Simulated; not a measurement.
**PtSe2: one change and its effect**

System: PtSe2 (Cm, 3 atoms in the cell).
Method of run A: DFT PBEsol+D3(BJ), scalar-relativistic, plane waves, PAW, no spin polarisation.

The structure derives from an entry of the Crystallography Open Database. Text and figures count atoms from 1; the logs count them from 0 in places.

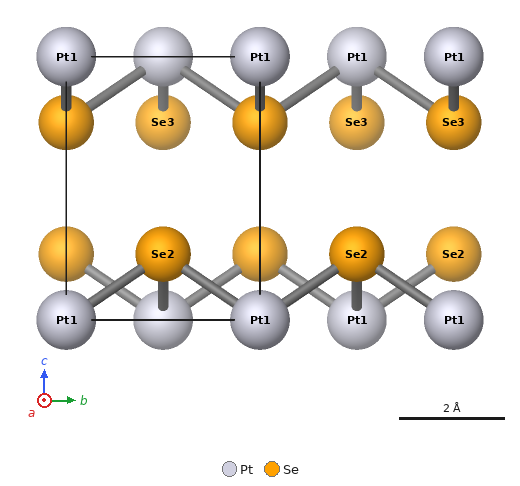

Figure 1. The structure as given in the input (ball-and-stick view of the cell 2 times as large as that of the calculation, set on its symmetry axes, repeated 1 × 2 × 1, along the a axis; atoms are numbered from 1 in the order of the input). An atom can appear more than once, as a periodic image. Near neighbours in the periodic cell (some may lie outside the picture): Pt has 6 Se at 2.24 to 2.76 Å; Se has 3 Pt at 2.24 to 2.76 Å.

### The input, run A
```yaml
crystal:
  lattice:
    - [3.7240006046, 0.0, 0.0]
    - [-1.8620003023, 3.2250791273, 0.0]
    - [0.0, 0.0, 5.062]
  atoms:
    - { symbol: Pt, position: [-0.0465104867, -0.0930209735, 0.0] }
    - { symbol: Se, position: [0.3333333333, 0.6666666667, 0.25] }
    - { symbol: Se, position: [0.6666666667, 0.3333333333, 0.75] }
basis:
  ecutwfc: 420
kpoints:
  mp_grid: { grid: [12, 12, 10] }
hamiltonian:
  xc: pbesol
  dispersion: d3bj
scf:
  occupations: { method: gaussian, width: 0.15 }
output:
  forces: true
  stress: true
  eigenvalues: true
```

Launched with:
```bash
dft run input.yaml --threads 1 --pin off --max-ram 2560MiB --backend cpu --events-out ev --progress --plain --runs-dir out
```

Hardware: 1 thread of Intel Xeon @ 2.50GHz (Skylake/Cascade Lake), 189 GiB of memory available, shared host.

### Output, shortened to warnings, some set-up lines, iterations and results (run A)
```
Basis set: ecut = 420 eV, 1205 PW (Γ), exchange–correlation on 50×50×72 points (8 copies of the dense FFT grid, shifted against one another)
Symmetry: 2 space group operations
k-points: 398 of 1440 (time reversal used)
Initial density: superposition of atomic densities (neutral atoms: chi_scale 0, normalization atom), corrected by the library's trained network
[...]
SCF iter   1: F=—  HF=-23234.007344 eV  |F-HF|=—  |Δ(HF+E_count)|=         —  Δρ=3.79e-3  dr2=6.30e-3  ethr=1.77e-3  ⟨swp⟩=5.1  Hψ=46154  notcnv=0
SCF iter   2: F=—  HF=-23234.009387 eV  |F-HF|=—  |Δ(HF+E_count)|=   2.04e-3  Δρ=2.63e-3  dr2=5.69e-3  ethr=1.26e-5  ⟨swp⟩=2.0  Hψ=24708  notcnv=0  defer=1
SCF iter   3: F=—  HF=-23234.007181 eV  |F-HF|=—  |Δ(HF+E_count)|=   2.21e-3  Δρ=4.12e-4  dr2=9.04e-5  ethr=1.14e-5  ⟨swp⟩=2.2  Hψ=21161  notcnv=0  defer=1
SCF iter   4: F=—  HF=-23234.007176 eV  |F-HF|=—  |Δ(HF+E_count)|=   5.81e-6  Δρ=9.02e-5  dr2=8.81e-6  ethr=1.81e-7  ⟨swp⟩=2.0  Hψ=17432  notcnv=0  defer=1
SCF iter   5: F=—  HF=-23234.007174 eV  |F-HF|=—  |Δ(HF+E_count)|=   1.81e-6  Δρ=1.86e-5  dr2=1.93e-7  ethr=1.76e-8  ⟨swp⟩=2.0  Hψ=18892  notcnv=0  defer=1
SCF iter   6: F=-23234.007174 eV  HF=-23234.007174 eV  |F-HF|=3.77e-9  |Δ(HF+E_count)|=   8.11e-8  Δρ=4.92e-6  dr2=1.29e-8  ethr=2.00e-10  ⟨swp⟩=6.5  Hψ=52722  notcnv=0
SCF 1 converged in 6 iterations: F = -23234.007174 eV  dr2 = 1.29e-8
SCF converged after 6 iterations
Free energy (F): -23234.007174 eV
Harris-Foulkes:  -23234.007174 eV  (|F-HF|=3.77e-9)
Internal energy: -23234.000874 eV  (E = F + TS)
E sigma→0 (E₀):  -23234.004024 eV
Entropy (-TS):   -0.006300 eV (-2.100 meV/atom)
Fermi energy:    13.079419 eV
--- Per-component energies (eV) ---
  E_band       = -969.072309
  E_kinetic    = 878.273384
  E_local      = -6860.880646  (includes V_loc(G=0)·N_el)
  E_nonlocal   = -980.344713
  E_hartree    = 3176.657081
  E_xc         = -468.338194
  E_vxc        = -500.376087  (∫ρ·V_xc dr)
  E_paw        = -13053.914052  (= ΣΔE_a)
  E_vpaw       = 140.939717  (= ΣTr[D̂ρ^β])
  E_aug_tail   = -0.000995  (compensation charges beyond the density's cutoff)
  E_ewald      = -5926.477265
  E_disp       = -1.279355  (pairwise vdW)
  E_core_change = 2.303882  (= ΣΔE_core)
  E_smearing   = -0.006300  (= −TS)
  E_closure    = 0.000000  (closes the sum)
  Σ components = -23234.007174   (vs F -23234.007174, Δ=0.00e0)
--- Forces (eV/Å), atoms counted from 1 ---
  atom   1  Pt     0.00000000     4.94391029     0.42414489
  atom   2  Se     0.00000000    -1.74622987     0.87604167
  atom   3  Se    -0.00000000    -3.19766725    -1.30019274
  max |Σ_I F_I| component: 1.32e-5 eV/Å
--- Stress (GPa, compression-positive) ---
        3.395496      -0.000000      -0.000000
       -0.000000       7.366799       4.929904
       -0.000000       4.929905       2.865466
  P = ⅓ Tr σ = 4.5426 GPa (45.426 kbar)
```

The input of run B differs as follows (lines with − go, lines with + come):
```diff
-    - { symbol: Pt, position: [-0.0465104867, -0.0930209735, 0.0] }
+    - { symbol: Pt, position: [-0.0465104867, -0.0930209735, 0.0592651126] }
```

Predict how the results change.

With the same functional and potentials, run B lies 225.8 meV per atom higher. The pressure goes from 4.54 to 7.72 GPa. The largest force goes from 4.962 to 6.305 eV/Å. The number of SCF iterations is the same.

### Output, shortened to warnings, some set-up lines, iterations and results (run B)
```
Basis set: ecut = 420 eV, 1205 PW (Γ), exchange–correlation on 50×50×72 points (8 copies of the dense FFT grid, shifted against one another)
Symmetry: 2 space group operations
k-points: 398 of 1440 (time reversal used)
Initial density: superposition of atomic densities (neutral atoms: chi_scale 0, normalization atom), corrected by the library's trained network
[...]
SCF iter   1: F=—  HF=-23233.330833 eV  |F-HF|=—  |Δ(HF+E_count)|=         —  Δρ=3.95e-3  dr2=8.56e-3  ethr=1.77e-3  ⟨swp⟩=5.1  Hψ=46573  notcnv=0
SCF iter   2: F=—  HF=-23233.332568 eV  |F-HF|=—  |Δ(HF+E_count)|=   1.73e-3  Δρ=2.49e-3  dr2=7.33e-3  ethr=1.71e-5  ⟨swp⟩=2.0  Hψ=25288  notcnv=0  defer=32
SCF iter   3: F=—  HF=-23233.329798 eV  |F-HF|=—  |Δ(HF+E_count)|=   2.77e-3  Δρ=4.99e-4  dr2=2.16e-4  ethr=1.47e-5  ⟨swp⟩=2.0  Hψ=18151  notcnv=0  defer=32
SCF iter   4: F=—  HF=-23233.329766 eV  |F-HF|=—  |Δ(HF+E_count)|=   3.15e-5  Δρ=1.14e-4  dr2=7.97e-6  ethr=4.33e-7  ⟨swp⟩=2.0  Hψ=15378  notcnv=0  defer=32
SCF iter   5: F=—  HF=-23233.329764 eV  |F-HF|=—  |Δ(HF+E_count)|=   2.08e-6  Δρ=2.54e-5  dr2=3.11e-7  ethr=1.59e-8  ⟨swp⟩=2.0  Hψ=20143  notcnv=0  defer=32
SCF iter   6: F=-23233.329764 eV  HF=-23233.329764 eV  |F-HF|=7.08e-9  |Δ(HF+E_count)|=   4.95e-8  Δρ=7.84e-6  dr2=3.38e-8  ethr=2.00e-10  ⟨swp⟩=6.5  Hψ=53927  notcnv=0
SCF 1 converged in 6 iterations: F = -23233.329764 eV  dr2 = 3.38e-8
SCF converged after 6 iterations
Free energy (F): -23233.329764 eV
Harris-Foulkes:  -23233.329764 eV  (|F-HF|=7.08e-9)
Internal energy: -23233.313043 eV  (E = F + TS)
E sigma→0 (E₀):  -23233.321404 eV
Entropy (-TS):   -0.016721 eV (-5.574 meV/atom)
Fermi energy:    12.973020 eV
--- Per-component energies (eV) ---
  E_band       = -971.962853
  E_kinetic    = 879.387084
  E_local      = -6882.589920  (includes V_loc(G=0)·N_el)
  E_nonlocal   = -979.543388
  E_hartree    = 3185.561235
  E_xc         = -468.418258
  E_vxc        = -500.472098  (∫ρ·V_xc dr)
  E_paw        = -13054.427019  (= ΣΔE_a)
  E_vpaw       = 140.130812  (= ΣTr[D̂ρ^β])
  E_aug_tail   = -0.001002  (compensation charges beyond the density's cutoff)
  E_ewald      = -5914.306463
  E_disp       = -1.279195  (pairwise vdW)
  E_core_change = 2.303882  (= ΣΔE_core)
  E_smearing   = -0.016721  (= −TS)
  E_closure    = -0.000000  (closes the sum)
  Σ components = -23233.329764   (vs F -23233.329764, Δ=0.00e0)
--- Forces (eV/Å), atoms counted from 1 ---
  atom   1  Pt    -0.00000000     4.29747435    -4.61292206
  atom   2  Se     0.00000000    -2.96514699     3.85757854
  atom   3  Se     0.00000000    -1.33231416     0.75534805
  max |Σ_I F_I| component: 1.32e-5 eV/Å
--- Stress (GPa, compression-positive) ---
       18.842379      -0.000000       0.000000
       -0.000000       2.808896      -2.637794
        0.000000      -2.637797       1.518189
  P = ⅓ Tr σ = 7.7232 GPa (77.232 kbar)
```

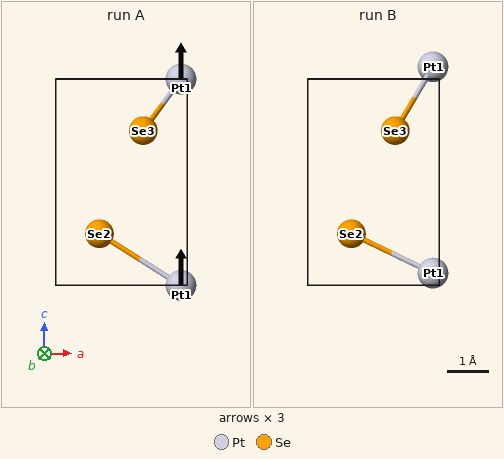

Figure 2. The two input geometries at one scale (ball-and-stick view of the cell of the calculation, along the b axis). The black arrows on the first give the shifts of the atoms relative to the cell, magnified 3 times. Pt1 moves most: 0.30 Å. Se stays in place. The lattice vectors keep their values. Among the contacts that change: Pt1–Se3 2.241 → 2.424 Å, Pt1–Se2 2.381 → 2.236 Å.

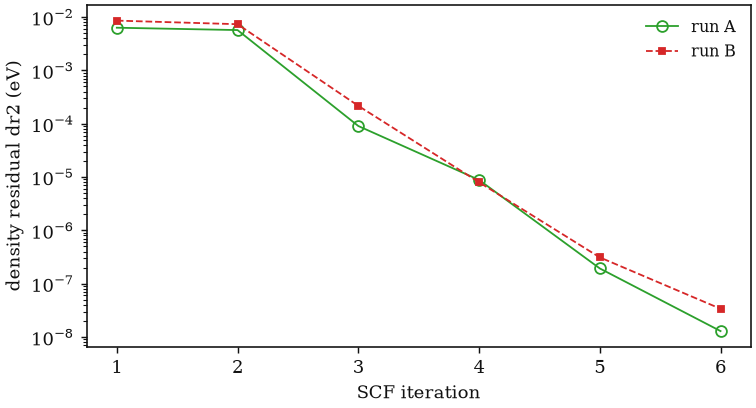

Figure 3. Convergence of the two runs: density residual dr2 against the SCF iteration. Run A takes 6 iterations in all, and run B takes 6.

### The two runs side by side

| quantity | run A | run B |
| --- | --- | --- |
| outcome | converged | converged |
| free energy per atom (eV) | −7744.6691 | −7744.4433 |
| energy per atom, smearing taken to zero (eV) | −7744.6680 | −7744.4405 |
| gap on the mesh (eV) | 0.00 | 0.00 |
| pressure (GPa) | 4.54 | 7.72 |
| largest force (eV/Å) | 4.962 | 6.305 |
| SCF iterations | 6 | 6 |
| irreducible k-points | 398 | 398 |
| plane waves at Γ | 1205 | 1205 |
| wall time (shared host) | 1.8 min | 99 s |

For both runs: Spin–orbit coupling is left out, which matters for Pt.
